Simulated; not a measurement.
# The band structure of FeNi₃ by spin

Awaruite (FeNi₃), cubic, space group Pm3̄m (No. 221); a = 3.545 Å. A PBE calculation by the program (a plane-wave cutoff of 420 eV and 10 × 10 × 10 k-points). The cell of 4 atoms carries a moment of 4.80 μB. Zero is the Fermi level, the same for both spins.

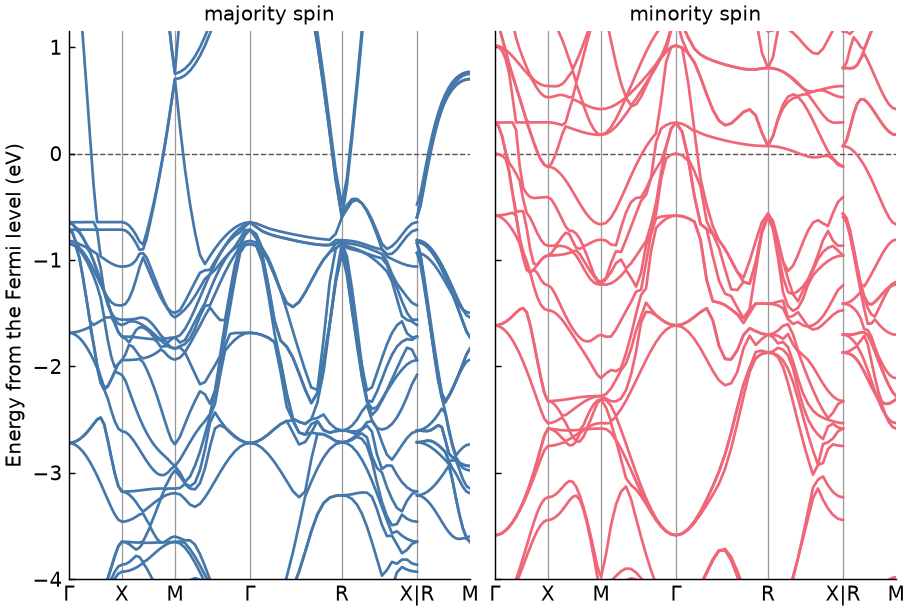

Four majority bands cross the Fermi level. Five minority bands cross the Fermi level. The bands are those of this one magnetic state; whether another order of the moments lies lower isn't tested here.

Measured cost: 37 s on 2 threads of Arm Neoverse V1, shared host (SCF, bands and DOS, PBE, spin-polarised, FeNi3, 4 atoms, k-mesh 10×10×10, cutoff 420 eV, dense mesh 18×18×18).
